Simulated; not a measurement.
# Mg₃Sb₂: zone-centre modes as displacements

Mg₃Sb₂, trigonal, space group P3̄m1 (No. 164), with a = 4.499 Å and c = 7.116 Å. The arrows show how the atoms move in one of the vibrations at the zone centre; half a period later all arrows turn round. Modes computed with LDA by density-functional perturbation theory on 2 × 2 × 1 wavevectors (a plane-wave cutoff of 420 eV and 10 × 10 × 6 k-points), at the computed lattice constants.

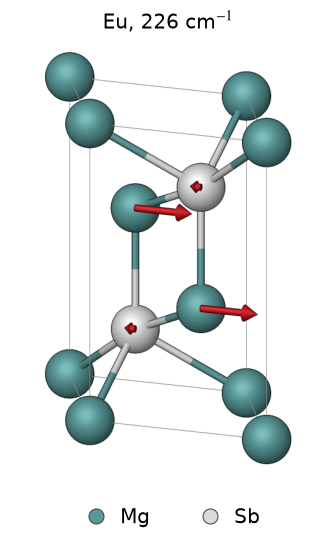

The Eu mode at 226 cm⁻¹ is twofold, so the motion can also point elsewhere; in it Mg has 84 % of the kinetic energy.

Cost of the run (DFPT phonons, LDA, Mg3Sb2, 5 atoms, k-mesh 10×10×6, cutoff 420 eV, q-mesh 2×2×1): 2.1 min of wall time on 8 threads of Arm Neoverse V1, shared host.
